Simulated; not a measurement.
# The complex V_Al-H in Al2O3 (R-3c) at charge 0, part 2 of 2

Wanted: the geometry of V_Al-H at charge 0 in Al2O3 (R-3c), and the states that it brings. We take a cell of 80 host atoms with 1 Al taken out and 1 H put in.

Plane-wave PAW DFT, PBEsol; relaxation and single points of a defect supercell.

So far: The starting structure; Geometry, PBEsol.

### 2. Geometry, PBEsol (continued)

Level of this step: plane-wave PAW DFT, PBEsol; relaxation of all atoms of a defect supercell; PAW set soft_1.

The steps of the relaxation:

| step | energy less that of the first step (eV) | largest force component (eV/Å) |
| --- | --- | --- |
| 1 | 0.0000 | 2.1605 |
| 2 | -1.6505 | 1.4230 |
| 3 | -2.6388 | 0.7226 |
| 4 | -2.7170 | 2.2098 |
| 5 | -2.7972 | 0.2090 |
| 6 | -2.6086 | 0.6326 |
| 7 | -2.8055 | 0.0629 |
| 8 | -2.8079 | 0.0552 |
| 9 | -2.8094 | 0.0290 |
| 10 | -2.8096 | 0.0298 |
| 11 | -2.8101 | 0.0187 |

Relaxation step 6 was tried and not accepted.

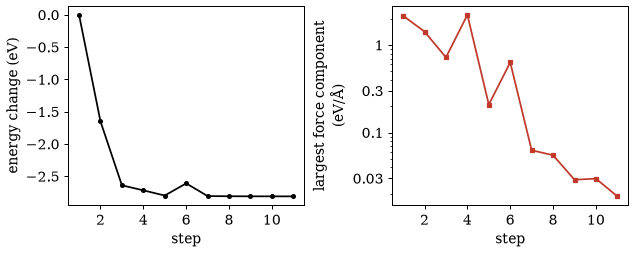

Energy and largest force along the relaxation.

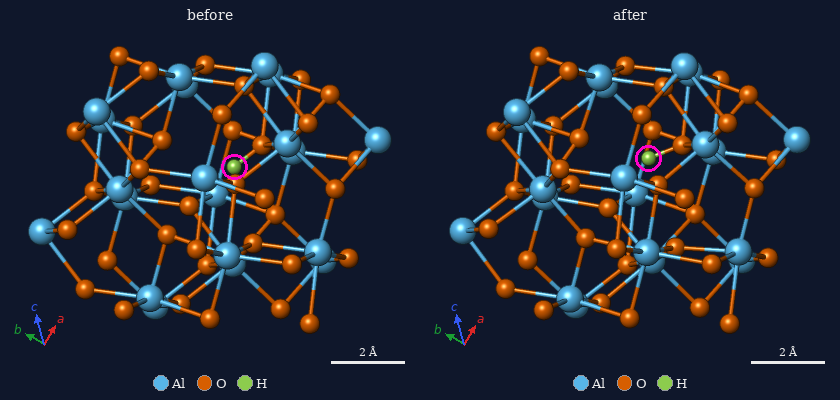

Before and after: the atoms that start within 5 Å of the centre. H80, which moves most, is ringed if it is among them.

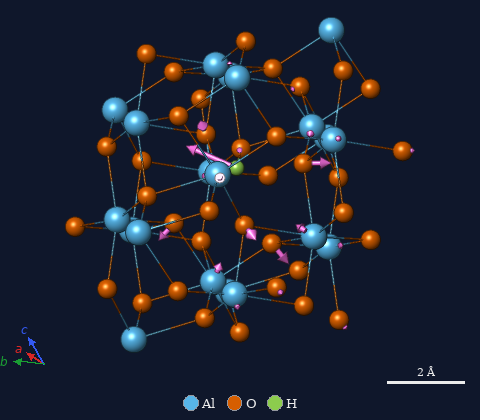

Displacements in the relaxation from the typed sites near the centre, exaggerated, the mean shift taken out; the longest in the cell stands for 0.39 Å.

The atoms that moved most (Å, from the sites as typed, ahead of the random displacement, the mean shift of all atoms taken out):

| atom | dx | dy | dz | length |
| --- | --- | --- | --- | --- |
| H80 | -0.082 | 0.021 | 0.377 | 0.386 |
| O17 | 0.069 | -0.060 | -0.128 | 0.158 |
| O46 | 0.033 | 0.071 | -0.128 | 0.150 |
| O24 | -0.071 | 0.000 | -0.125 | 0.144 |
| O25 | -0.045 | 0.110 | 0.024 | 0.121 |
| O19 | -0.065 | -0.086 | 0.028 | 0.112 |
| Al1 | 0.011 | 0.004 | 0.103 | 0.104 |
| Al32 | 0.079 | 0.057 | 0.012 | 0.098 |

The largest force component ends at 0.0187 eV/Å, within the tolerance of 0.02 eV/Å. The energy fell by 2.81 eV, counted from the randomly displaced start.

The atoms nearest to the centre after the run:

```csv
atom,distance (Å)
H80,1.034
O48,1.885
O19,1.966
O25,1.975
O24,2.110
O46,2.123
O17,2.129
Al1,2.557
```

Neighbours of the added atoms: H80: O48 0.99, O25 2.20, O19 2.21 Å.

### 3. Single point on the relaxed structure

Defect states can disperse in a cell of this size, so the energy is taken again at a 2×2×2 shifted mesh, on the relaxed structure. This run also reports how far each state near the gap is spread, and the spin density at the nuclei.

The sampling is now a 2×2×2 shifted mesh.

File q0_M2.point/input.yaml:

```yaml
crystal:
  checkpoint: "../q0_M2.relax.run"
  host: checkpoint
basis:
  ecutwfc: 420
  xc_grid: 2
hamiltonian:
  xc: pbesol
  pseudopotentials: { kind: paw, paw: { folder: soft_1 }, xc_functional: pbe }
kpoints:
  mp_grid: { grid: [2, 2, 2], shift: [0.5, 0.5, 0.5] }
magnetization:
  spin_polarized: true
  initial_magnetization: 2
  spin_locking: { lock_magnetization: hard }
scf:
  occupations: { method: fermi_dirac, width: 0.01 }
  max_iter: 60
output:
  forces: true
  eigenvalues: true
  charged_corrections:
    epsilon: [3.29, 3.29, 3.26]
    static_epsilon: [9.66, 9.66, 11.75]
    defect_position: [0.426023, 0.426023, 0.426023]
  eigenstates: { localisation: true }
  populations: true
  efg: {}
  band_densities: [{ bands: [v1, v1] }, { bands: [c1, c1] }]
  write_density: true
  write_potential: true
  volumetric_format: npy
  elf: true
checkpoint:
  read: "../q0_M2.relax.run"
  write: "../q0_M2.point.run"
  compress: false
  write_wavefunctions: false
  write_every: 100000
```

Command:

```sh
$ dft run input.yaml --threads 4 --pin off --max-ram 7536MiB --backend cpu --events-out ev --progress --plain --runs-dir out
```

Numbers of over 12 decimals in the logs are rounded to 6 here.

The log of the run:

```text
[...]
crystal.checkpoint: the structure is that of <dir>, a `relax` run, at its step 11: its result, under pbesol at a charge of 0 e; 80 atoms read, 0 with a starting moment; crystal.structure_sha256 for this input is
[...]
Crystal: 80 atoms, lattice volume = 684.717 Å³
Basis set: ecut = 420 eV, 13355 PW (Γ), exchange–correlation on 144×144×144 points (8 copies of the dense FFT grid, shifted against one another)
Bands: 272, of which v1, the nominal top of the filled ones, is band 191 counted from 1 (190 counted from 0)
Symmetry: 1 space group operations
[...]
k-points: 4 of 8 (time reversal used)
[...]
Stability of the state it starts from, as read at its close in the collinear treatment: not read negative (Ritz values of 1 − χ₀K, real part plus size of imaginary part, from 0.97 to 1.2, by its mixing steps under no symmetry); [...]
Starting moments: Σ|m| = 2 μB on 80 of 80 sites; this step starts from the density that it was given
[...]
iter 1 solved again at ethr=3.93e-5 eV; its pass at ethr=3.10e-3 eV (dr2=1.50e-1 eV) is discarded
SCF iter   1: F=—  HF=-43312.915894 eV  |F-HF|=—  |Δ(HF+E_count)|=         —  Δρ=4.23e-3 (↑2.35e-4 ↓4.23e-3)  dr2=1.45e-1  dr2_m=2.83e-2  M=2.000 μB ∫|m|=2.144 μB  β_m=0.30  ethr=3.93e-5  ⟨swp⟩=9.9  Hψ=15950  notcnv=0  defer=5
[...]
spin=Collinear: Kerker preconditioning applied to the charge; magnetization (m = ρ↑ − ρ↓) channel mixes plain (no charge-response kernel on spin).
SCF iter   2: F=—  HF=-43312.916417 eV  |F-HF|=—  |Δ(HF+E_count)|=   5.23e-4  Δρ=4.33e-3 (↑5.34e-4 ↓4.33e-3)  dr2=1.58e-1  dr2_m=2.61e-2  M=2.000 μB ∫|m|=2.143 μB  β_m=0.24  ethr=3.81e-5  ⟨swp⟩=2.0  Hψ=2760  notcnv=0  defer=72
[...]
SCF iter  17: F=-43312.910755 eV  HF=-43312.910755 eV  |F-HF|=4.29e-10  |Δ(HF+E_count)|=  2.69e-10  Δρ=3.36e-7 (↑1.95e-7 ↓3.36e-7)  dr2=1.12e-9  dr2_m=2.26e-10  M=2.000 μB ∫|m|=2.138 μB  ethr=1.09e-11  ⟨swp⟩=6.2  Hψ=8415  notcnv=0
SCF 1 converged in 17 iterations: F = -43312.910755 eV  dr2 = 1.12e-9
[...]
SCF converged after 17 iterations
[...]
Magnetization: 2.0000 μB (192.0000 up, 190.0000 down)
Absolute magnetization: 2.1396 μB (∫|ρ↑−ρ↓|, with the PAW one-centre terms)
[...]
Per-site moments (μB) at R_I (Å): [(-0.0019549, 0.776183), (-0.000140692, 0.765953), (-6.565274619944741e-6, 0.765347), [... 77 left out ...]
Free energy (F): -43312.910755 eV
[...]
Internal energy: -43312.905529 eV  (E = F + TS)
E sigma→0 (E₀):  -43312.908142 eV
Entropy (-TS):   -0.005226 eV (-0.065 meV/atom)
Fermi energy:    7.501210 (↑ 10.442762, ↓ 7.501210) eV
[...]
--- Forces (eV/Å), atoms counted from 1 ---
  atom   1  Al     0.00362532    -0.02907021    -0.00277692
  atom   2  Al    -0.01236975     0.02643167    -0.00081136
  [... 14 atoms left out ...]
  atom  17  O     -0.04434810    -0.00916963     0.01887847
  [... 1 atom left out ...]
  atom  19  O     -0.02566100    -0.02189442    -0.03392302
  [... 4 atoms left out ...]
  atom  24  O     -0.05268440    -0.07541554    -0.00667681
  atom  25  O      0.05673145     0.01517981    -0.03393143
  [... 6 atoms left out ...]
  atom  32  Al     0.05264316    -0.06131136     0.06747916
  [... 13 atoms left out ...]
  atom  46  O     -0.00333711     0.02836726     0.04769469
  [... 1 atom left out ...]
  atom  48  O      0.03318254    -0.01462839    -0.01024010
  [... 13 atoms left out ...]
  atom  62  Al    -0.04985628    -0.02495281    -0.00020027
  [... 17 atoms left out ...]
  atom  80  H     -0.03986398     0.00792332     0.00115793
  max |Σ_I F_I| component: 2.41e-6 eV/Å
--- PAW observables at the nuclei: V_zz in 10²¹ V/m², potentials from the cell's mean, atoms counted from 1 ---
  atom   1  Al V_zz =    +0.347848   η = 0.1273   by run symmetry: allowed
            electrostatic potential = -1231.473011 V   contact ρ = 10081.422844 e/Å³   contact ρ_s (e/Å³): all electrons -0.102087, valence -0.103875
  [... 30 lines on atoms farther from the defect left out ...]
  atom  17  O  V_zz =    -2.714206   η = 0.2182   by run symmetry: allowed
[...]
atom  19  O  V_zz =    +4.050967   η = 0.8695   by run symmetry: allowed
[...]
atom  24  O  V_zz =    +2.988233   η = 0.8253   by run symmetry: allowed
[...]
atom  25  O  V_zz =    +5.337631   η = 0.7902   by run symmetry: allowed
[...]
atom  32  Al V_zz =    +0.520224   η = 0.8610   by run symmetry: allowed
[...]
atom  46  O  V_zz =    -2.527899   η = 0.4937   by run symmetry: allowed
[...]
atom  48  O  V_zz =    +9.681789   η = 0.4908   by run symmetry: allowed
[...]
atom  62  Al V_zz =    +0.568999   η = 0.9008   by run symmetry: allowed
[...]
atom  80  H  V_zz =    +3.405481   η = 0.0378   by run symmetry: allowed
[...]
--- Band table (eV; the first three rows and the last of 8) ---
[...]
[... further k-points left out ...]
--- Löwdin populations: 80 sites ---
  site symbol       q [e]    m [muB]
     0     Al      1.7508    -0.0122
     1     Al      1.7467    -0.0011
  [... 14 atoms left out ...]
    16      O      6.7047     0.2358
  [... 1 atom left out ...]
    18      O      6.6907     0.2831
  [... 4 atoms left out ...]
    23      O      6.6638     0.3093
    24      O      6.6796     0.3067
  [... 6 atoms left out ...]
    31     Al      1.7406    -0.0115
  [... 13 atoms left out ...]
    45      O      6.6986     0.2512
  [... 1 atom left out ...]
    47      O      6.6524     0.0058
  [... 13 atoms left out ...]
    61     Al      1.7430    -0.0107
  [... 17 atoms left out ...]
    79      H      0.5889    -0.0022
  spilling = 0.007830 (of n_electrons = 382.000000)
--- Band densities, each state counted as filled ---
  window                                       electrons  max residual (eV)  cut levels
  bands: [v1, v1]                    1.000000 + 1.000000             1.5e-7           0
  bands: [c1, c1]                    1.000000 + 1.000000             3.3e-5           0
```

The job ended after 3.5 min (4 threads of Intel Xeon Platinum 8259CL at 2.50GHz (Skylake/Cascade Lake), shared host; peak memory 3.9 GiB).

In the SCF lines HF is the Harris–Foulkes energy and dr2 the Hartree energy of the density residual, in eV; the loop may stop once dr2 is under the threshold and the program's other checks hold. Hψ counts applications of the Hamiltonian.

Under PBEsol at a 2×2×2 shifted mesh the largest force component on this structure is 0.14 eV/Å, so it isn't at rest in these settings.

From eigenstates.tsv, first k-point; energies on the run's zero. The participation number counts the atoms that a state is spread over, of 80; bands count from 0.

| spin | band | energy (eV) | occupation | participation | largest share on | share |
| --- | --- | --- | --- | --- | --- | --- |
| down | 184 | 7.029 | 1.00 | 39.3 | O19 | 0.06 |
| down | 185 | 7.098 | 1.00 | 41.5 | O25 | 0.05 |
| down | 186 | 7.134 | 1.00 | 34.9 | O19 | 0.06 |
| down | 187 | 7.229 | 1.00 | 23.1 | O25 | 0.13 |
| down | 188 | 7.447 | 0.99 | 11.3 | O46 | 0.22 |
| down | 189 | 7.493 | 0.69 | 7.7 | O24 | 0.28 |
| down | 190 | 7.536 | 0.03 | 11.1 | O46 | 0.20 |
| down | 191 | 7.681 | 0.00 | 7.8 | O19 | 0.24 |
| down | 192 | 13.670 | 0.00 | 79.0 | H80 | 0.02 |
| down | 193 | 15.135 | 0.00 | 77.9 | H80 | 0.02 |
| down | 194 | 16.123 | 0.00 | 32.8 | H80 | 0.13 |
| up | 186 | 7.010 | 1.00 | 36.7 | O19 | 0.07 |
| up | 187 | 7.045 | 1.00 | 28.9 | O24 | 0.10 |
| up | 188 | 7.103 | 1.00 | 23.5 | O17 | 0.13 |
| up | 189 | 7.138 | 1.00 | 20.9 | O46 | 0.13 |
| up | 190 | 7.219 | 1.00 | 26.8 | O17 | 0.12 |
| up | 191 | 7.232 | 1.00 | 29.2 | O19 | 0.11 |
| up | 192 | 13.647 | 0.00 | 79.1 | H80 | 0.02 |
| up | 193 | 15.108 | 0.00 | 77.8 | H80 | 0.02 |
| up | 194 | 16.095 | 0.00 | 26.9 | H80 | 0.15 |
| up | 195 | 16.218 | 0.00 | 58.9 | H80 | 0.06 |
| up | 196 | 16.389 | 0.00 | 66.1 | O44 | 0.03 |

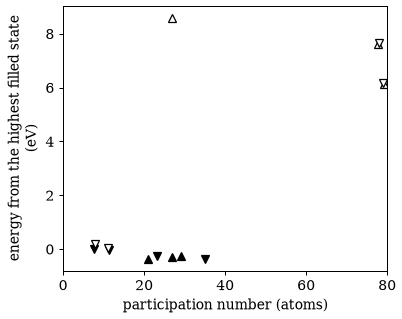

States next to the filling edge at the first k-point: energy against spread. Filled marks are occupied, open marks empty; triangles up and down are the spins.

Löwdin populations of the atoms near the centre, and their excess over far atoms of the same element, which can also hold differences between inequivalent host sites (the log counts sites from 0):

```
atom  distance from the centre (Å)  electrons  excess
 H80                          1.03      0.589       -
 O48                          1.88      6.652  -0.115
 O19                          1.97      6.691  -0.077
 O25                          1.98      6.680  -0.088
 O24                          2.11      6.664  -0.104
 O46                          2.12      6.699  -0.069
 O17                          2.13      6.705  -0.063
 Al1                          2.56      1.751   0.005
```

The largest moments in the atoms' spheres: O25 0.24, O24 0.24, O19 0.23, O46 0.20, O17 0.19, O78 0.08 μB.

Contact couplings A = (2/3) μ0 ge μB gN μN ρs / (2S h), for each element's most abundant magnetic isotope:

```csv
atom,isotope,distance from the centre (Å),contact spin density (e/Å³),A (MHz)
Al1,27Al,2.56,-0.102,-8.8
Al62,27Al,2.71,-0.100,-8.7
Al32,27Al,2.70,-0.100,-8.6
O25,17O,1.98,0.184,-8.2
O19,17O,1.97,0.182,-8.2
Al23,27Al,3.55,-0.0735,-6.3
O24,17O,2.11,0.125,-5.6
Al63,27Al,3.51,-0.0631,-5.5
O46,17O,2.12,0.119,-5.3
O17,17O,2.13,0.114,-5.1
```

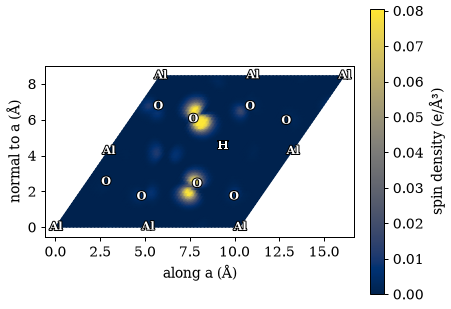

Spin density in the ac plane at fractional y = 0.426, through the centre, with atoms of O and Al and H within 0.45 Å of it.

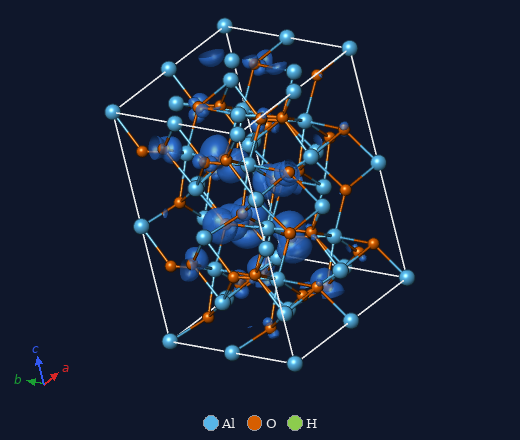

Surface of spin density = 0.019 e/Å³, which holds about 70 % of the integral of its size. Bonds to atoms that aren't drawn are left out. H lies hidden behind other atoms in this view.

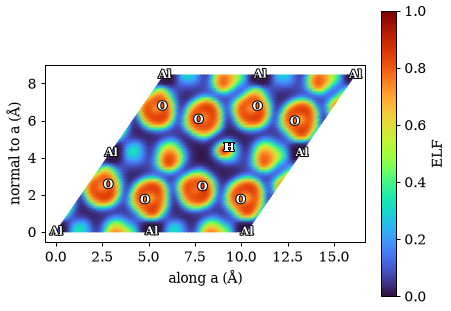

ELF in the ac plane at fractional y = 0.426, through the centre, with atoms of O and Al and H within 0.45 Å of it. It is the smooth field of the valence electrons, not physical close to the nuclei.

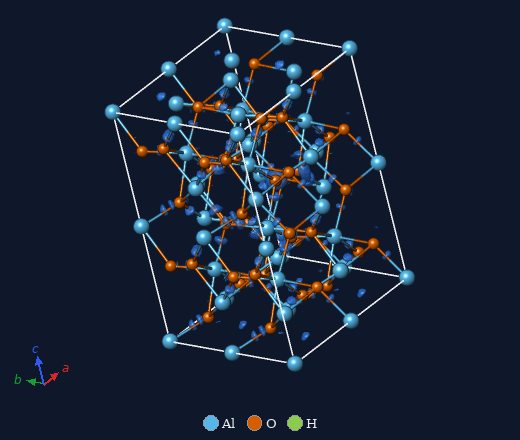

Surface of ELF = 0.85. Bonds to atoms that aren't drawn are left out. H lies hidden behind other atoms in this view.

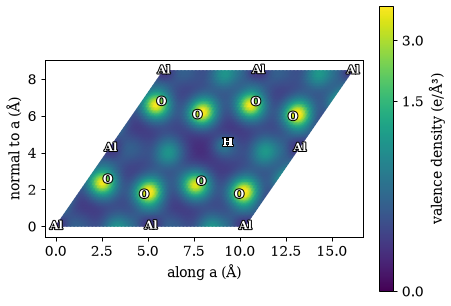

Valence density in the ac plane at fractional y = 0.426, through the centre, with atoms of O and Al and H within 0.45 Å of it. It is the smooth field of the valence electrons, not physical close to the nuclei. The colour scale is stretched toward low values.

From the caveats of place-levels on the PBEsol run of this state at a 2×2×2 shifted mesh, each cut to its opening words:

- charge 0 (2 μB): its displacements don't fall off away from the defect: farther atoms stand 0.011 Å off the host's places

### 4. Results

| Quantity | Value |
| --- | --- |
| charge | 0 |
| total moment | 2.00 μB, locked in the input |
| energy gained in the first finished relaxation of this state as set up | 2.81 eV, from the start as set up |
| largest displacement from the places given at the start | 0.39 Å |
| atoms nearest to the centre | H 1.03, O 1.88, O 1.97, O 1.98, O 2.11, O 2.12, O 2.13 Å |
| states at the filling edge | filled in part |
| largest moment in an atom's sphere | 0.24 μB on O25; 2 others come within a tenth of that |

What this shows: At charge 0 the cell relaxes by 2.81 eV from its start (a figure that depends in part on that start) in its first finished relaxation; after the last one (PBEsol) atoms stand up to 0.39 Å from the places given at the start. place-levels (PBEsol) holds charge 0 at 2 μB (lowest) and 0 μB (0.15 eV over the lowest), and puts (+1/0) at -0.01 eV and (0/−1) at 0.56 eV above the valence top, with a gap of 6.04 eV. The energy fell by 2.810 eV from the randomly displaced start; against the sites as typed, H80 ends farthest off, by 0.39 Å, once the mean shift is taken out. Under PBEsol at a 2×2×2 shifted mesh, some levels at the filling edge are filled in part, under a smearing of 0.01 eV. Limits: PBEsol makes the gap too small and tends to spread out bound carriers; force components of up to 0.14 eV/Å remain in a run at the final settings.

[Logs are printed without paths, hosts, clocks, repeated set-up lines and the standing remarks that a program may print on its own settings, such as how far it seeks lower states.]

[Hosts, paths, dates, database ids (printed as entryN), source tags and the programs' standing remarks are cut or masked in the printed files.]

[A defect's name tells the site on which it was built; relaxed atoms can leave that site.]

[For some hosts the program warned that the k-mesh of the response run may be too coarse for force constants and the static dielectric constant; such warnings are not shown here.]
